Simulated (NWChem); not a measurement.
# H2O2 (hydrogen peroxide): levels of theory compared

Wanted: a comparison of 6 runs (HF/def2-TZVPP, M06-L/def2-TZVPP, BHLYP/def2-TZVPP, M06-2X/def2-TZVPP, SVWN5/def2-TZVPP, MP2/def2-TZVPP) of H2O2 (hydrogen peroxide). 

The calculation is run with NWChem 7.3.0.

**What is known from experiment.**

Hydrogen peroxide is a twisted chain in which a single O–O bond joins two hydroxyl groups turned out of a common plane. In the gas the O–O bond is 1.4518 ± 0.0006 Å long and the O–H bond 0.962 ± 0.001 Å, with an H–O–O angle of 100.0 ± 0.1° and a dihedral angle of 113.7 ± 0.2° [2]. These are equilibrium parameters, fitted to the rotational constants of HOOH, HOOD and DOOD after coupled-cluster corrections for vibration [2]. They can be compared directly with a computed minimum, though they are not wholly independent of theory.

The measured rotational constants describe the vibrating molecule. For the ground state of HOOH, A, B and C are 301730.35, 26168.41 and 25158.11 MHz, and for DOOD 165084.51, 23328.73 and 22018.50 MHz, all quoted from earlier work [2]. Vibrational averaging places them below the constants of the static equilibrium structure, so a calculation at the minimum should give larger ones.

The two hydroxyl groups can also tunnel through the trans barrier between mirror-image forms, which splits the ground state. In HOOD, studied by submillimetre and far-infrared spectroscopy in a flowing gas of mixed isotopologues at room temperature, the splitting is 173461.54 ± 0.02 MHz [2], or roughly 6 cm⁻¹. The fit includes interaction between the two sublevels and gives each its own constants: A, B and C are 212836.71, 24848.38 and 23397.99 MHz in the lower, and 212665.34, 24812.97 and 23447.92 MHz in the upper, with fit uncertainties below 0.1 MHz [2]. A static calculation has no such splitting; it appears only when the torsional motion is solved on the potential. It also depends strongly on isotope, and in HOOH is roughly twice as large.

The infrared bands belong to H₂O₂ in ices and are doubtful as frequencies of the free molecule. After electron-irradiated water ice had been warmed to 170 K and most of the water had sublimed, the residue showed the asymmetric bend at 1389 cm⁻¹, the symmetric bend at 1454 cm⁻¹ and their combination at 2848 cm⁻¹ [3]. In the crystalline water ice at 12 K the combination band lay at 2851 ± 2 cm⁻¹ and was about 45 cm⁻¹ wide [3]. Hydrogen bonding stiffens the bends, the asymmetric one most, and so puts them well above their gas-phase positions. H₂¹⁸O₂, formed at 10 K in an ice grown from acetylene, ¹⁸O₂ and hydrogen atoms, absorbed at 832 and 1384 cm⁻¹ in reflection–absorption spectra [1]; the lower band is probably the O–O stretch.

Sources

[1] "Formation of complex molecules in translucent clouds: Acetaldehyde, vinyl alcohol, ketene, and ethanol via nonenergetic processing of C2H2 ice" (2020, arXiv:2002.06971)
[2] "Accidental Interaction in the Torsional Spectrum of Singly Deuterated Hydrogen Peroxide HOOD" (2021, arXiv:2105.09186)
[3] "Formation of Hydrogen, Oxygen, and Hydrogen Peroxide in Electron Irradiated Crystalline Water Ice" (2005, arXiv:astro-ph/0511548)

This is context; the session makes no direct comparison.

## 1. The molecule

H2O2: 4 atoms, total charge 0, spin state singlet. SMILES: `OO`. The O1–H3 distance was set to 1.737 Å, away from the relaxed value. At this shape a bond of the SMILES string is far longer than usual.

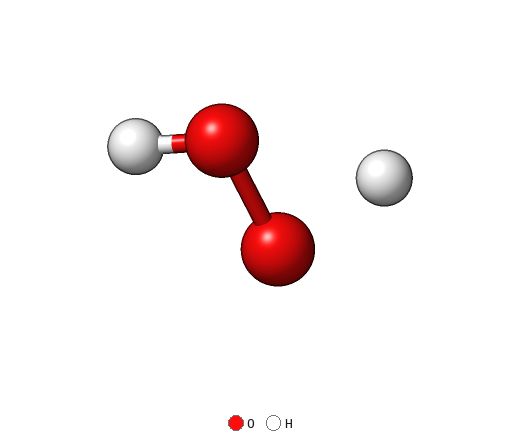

Viewed from a chosen angle; oxygen red, hydrogen white.

## 2. A single-point energy at HF/def2-TZVPP (run 1)

m1.xyz

```xyz
4
H2O2
O     -1.025388    -0.152357    -0.318858
O     -0.490288     1.157143    -0.142558
H      0.186400    -1.117000     0.467400
H     -0.286488     1.398543    -1.054358
```

run.py

```python
from ase.io import read
from ase.calculators.nwchem import NWChem

mol = read('m1.xyz')

calc = NWChem(
    label='m1',
    theory='scf',
    memory='2200 mb',
    basis='def2-TZVPP',
    basispar='spherical bse',
    scf={'nopen': '0', 'rhf': None, 'thresh': '1e-08', 'maxiter': '80'},
    task='energy',
)
mol.calc = calc

print("Total energy (eV):", round(mol.get_potential_energy(), 6))
print("dipole (e A):", mol.get_dipole_moment().round(4))
```

Command:

```console
$ export ASE_NWCHEM_COMMAND="nwchem PREFIX.nwi > PREFIX.nwo"
$ python run.py
```

The program printed:

```text
Total energy (eV): -4099.985062
dipole (e A): [ 0.3926 -0.1174 -0.1448]
```

The calculator wrote m1.nwi:

```
title "m1"

permanent_dir m1

scratch_dir m1

start m1

geometry units angstrom nocenter noautosym noautoz
  O  -1.0253880000000000e+00 -1.5235699999999999e-01 -3.1885799999999997e-01
  O  -4.9028800000000000e-01 1.1571430000000000e+00 -1.4255799999999999e-01
  H  1.8640000000000001e-01 -1.1170000000000000e+00 4.6739999999999998e-01
  H  -2.8648800000000002e-01 1.3985430000000001e+00 -1.0543579999999999e+00
end

memory 2200 mb

basis spherical bse noprint
   * library def2-TZVPP
end

scf
  nopen 0
  rhf
  thresh 1e-08
  maxiter 80
end

task scf energy
```

m1.nwo, shortened:

```text
[...]
      One-electron energy =   -277.340305389792
[... 1 line left out ...]
 Nuclear repulsion energy =     34.752698996157
[... 27 lines left out ...]
                       ROHF Final Molecular Orbital Analysis
[... 141 lines left out ...]
 center of mass
[...]
```

Run time: 13 s. Hardware: 1 thread of Intel Xeon Platinum 8488C (Sapphire Rapids), shared host; peak memory 0.099 GiB.

## 3. A single-point energy at M06-L/def2-TZVPP (run 2)

run.py

```python
from ase import Atoms
from ase.calculators.nwchem import NWChem

system = Atoms('OOHH', positions=[
    [-1.025388, -0.152357, -0.318858],
    [-0.490288, 1.157143, -0.142558],
    [0.186400, -1.117000, 0.467400],
    [-0.286488, 1.398543, -1.054358],
])

calc = NWChem(
    label='work',
    theory='dft',
    memory='2200 mb',
    basis='def2-TZVPP',
    basispar='spherical bse',
    dft={'xc': 'm06-l', 'mult': '1', 'grid': 'fine', 'convergence': 'energy 1e-08', 'iterations': '100', 'mulliken': None, 'print': 'low'},
    task='energy',
)
system.calc = calc

print("Total energy (eV):", round(system.get_potential_energy(), 6))
```

Command:

```console
$ export ASE_NWCHEM_COMMAND="nwchem PREFIX.nwi > PREFIX.nwo"
$ python run.py
```

The program printed:

```text
Total energy (eV): -4121.53519
```

The calculator wrote work.nwi:

```
title "work"

permanent_dir work

scratch_dir work

start work

geometry units angstrom nocenter noautosym noautoz
  O  -1.0253880000000000e+00 -1.5235699999999999e-01 -3.1885799999999997e-01
  O  -4.9028800000000000e-01 1.1571430000000000e+00 -1.4255799999999999e-01
  H  1.8640000000000001e-01 -1.1170000000000000e+00 4.6739999999999998e-01
  H  -2.8648800000000002e-01 1.3985430000000001e+00 -1.0543579999999999e+00
end

memory 2200 mb

basis spherical bse noprint
   * library def2-TZVPP
end

dft
  xc m06-l
  mult 1
  grid fine
  convergence energy 1e-08
  iterations 100
  mulliken
  print low
end

task dft energy
```

work.nwo, shortened:

```text
[...]
         Total DFT energy =     -151.463625790373
      One electron energy =     -277.363055251121
           Coulomb energy =      108.793354783442
    Exchange-Corr. energy =      -17.646624318851
 Nuclear repulsion energy =       34.752698996157
[... 1 line left out ...]
 Numeric. integr. density =       17.999999804858
[...]
      Total Density - Mulliken Population Analysis
     ---------------------------------------------
    Atom       Charge   Shell Charges
 -----------   ------   -------------------------------------------------------
    1 O    8     8.24   0.80  1.17  0.66  0.98  0.37  1.71  1.75  0.78  0.00  0.03  0.00
    2 O    8     8.10   0.79  1.18  0.63  0.94  0.32  1.81  1.78  0.61  0.00  0.03  0.00
    3 H    1     0.84   0.15  0.44  0.24  0.00  0.01  0.00
    4 H    1     0.82   0.26  0.44  0.02  0.02  0.06  0.01
[...]
```

It took 14 s on 1 thread of Intel Xeon Platinum 8488C (Sapphire Rapids), shared host; peak memory 0.11 GiB.

Runs 3 to 5 aren't shown in full; the table further down has their settings and results.

## 4. The energy at MP2/def2-TZVPP (run 6)

input.xyz

```xyz
4
H2O2
O     -1.025388    -0.152357    -0.318858
O     -0.490288     1.157143    -0.142558
H      0.186400    -1.117000     0.467400
H     -0.286488     1.398543    -1.054358
```

input.nw

```
echo
start input
title "H2O2"
memory stack 880 mb heap 220 mb global 1100 mb

geometry noautosym nocenter noautoz
 load format xyz input.xyz
end

basis spherical bse
 * library def2-TZVPP
end

scf
 thresh 1e-08
 maxiter 80
end

mp2
 freeze core 2
 tight
end

task mp2 energy
```

Command:

```console
$ nwchem input.nw > input.out
```

The program printed:

```text
[...]
  functions       =    90
[...]
  wavefunction    = RHF
[...]
         Total SCF energy =   -150.671673188401
      One-electron energy =   -277.340305389790
      Two-electron energy =     91.915933205232
 Nuclear repulsion energy =     34.752698996157
        Time for solution =     13.4s
[...]
          Total MP2 energy          -151.206336874771
[...]
```

Wall time 16 s (1 thread of Intel Xeon Platinum 8488C (Sapphire Rapids), shared host); peak memory 0.18 GiB.

## 5. Overview of the runs

```
run              level  iteration cap  module  energy (Eh)  dipole moment (D)  HOMO energy (eV)  LUMO energy (eV)  wall time
  1      HF/def2-TZVPP             80     scf  -150.671673               2.09            -11.49             -0.09       13 s
  2   M06-L/def2-TZVPP            100     dft  -151.463626                  –                 –                 –       14 s
  3   BHLYP/def2-TZVPP            100     dft  -151.385629               1.91             -9.41             -2.67       11 s
  4  M06-2X/def2-TZVPP            100     dft  -151.411217               1.91             -9.43             -2.63       14 s
  5   SVWN5/def2-TZVPP            100     dft  -150.422678               1.79             -6.30             -4.51      8.7 s
  6     MP2/def2-TZVPP             80     mp2  -151.206337                  –            -11.49             -0.09       16 s
```

## 6. Outcome

| quantity | value |
| --- | --- |
| run 6: total energy | -151.20634 Eh |
| run 6: HOMO energy (Hartree–Fock orbitals) | -11.49 eV |
| run 6: LUMO energy (Hartree–Fock orbitals) | -0.09 eV |
| run 6: HOMO–LUMO gap (Hartree–Fock orbitals) | 11.40 eV |
| run 6: correlation energy (2 core orbitals frozen) | -534.7 mEh |

Over runs 1, 3, 4, 5 the dipole moment (its size) runs from 1.79 D (SVWN5/def2-TZVPP) to 2.09 D (HF/def2-TZVPP). Over runs 1, 3, 4, 5 the HOMO–LUMO gap runs from 1.79 eV (SVWN5/def2-TZVPP) to 11.40 eV (HF/def2-TZVPP). Exact exchange widens orbital gaps. Totals of different functionals can't be ranked against each other. In runs 1, 2, 3, 4, 5, 6 a closed-shell determinant meets a far-stretched bond, which it describes badly. All runs together took 76 s, the longest 16 s.
